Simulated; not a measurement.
# Structure of LaOF

LaOF in the tetragonal space group P4/nmm, with a = 4.077 Å and c = 5.825 Å. This is the relaxed structure, by r²SCAN.

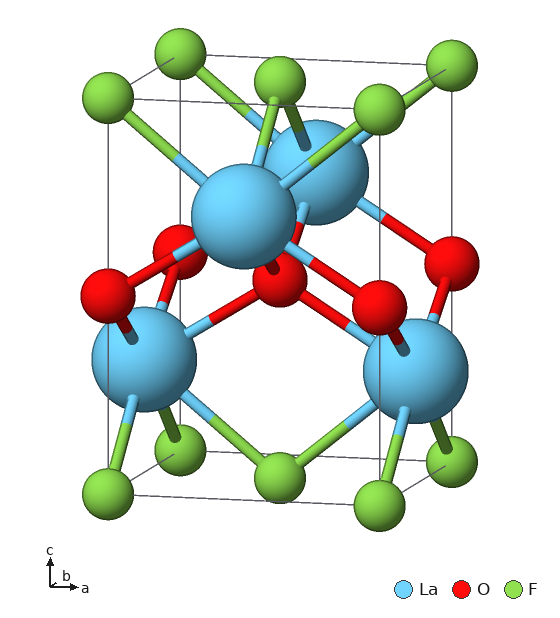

The picture shows more atoms than one cell owns: a corner is shared by eight cells, an edge by four and a face by two. That gives:

```
element        place  drawn  share of each  atoms
     La    on a face      4            1/2      2
      O   on an edge      4            1/4      1
      O       inside      1              1      1
      F  at a corner      8            1/8      1
      F    on a face      2            1/2      1
```

So the cell holds 2 La, 2 O and 2 F, which is two formula units of LaOF.

Its volume is 96.82 Å³ and the atoms in it weigh 347.81 u, so the density is 347.81 × 1.6605 / 96.82 = 5.97 g/cm³.

The run says nothing on whether this crystal structure is the stable one.

Measured cost: 13 s on 4 threads of Arm Neoverse V1, shared host (cell relaxation, r2SCAN, LaOF, 6 atoms, k-mesh 7×7×5, cutoff 500 eV).
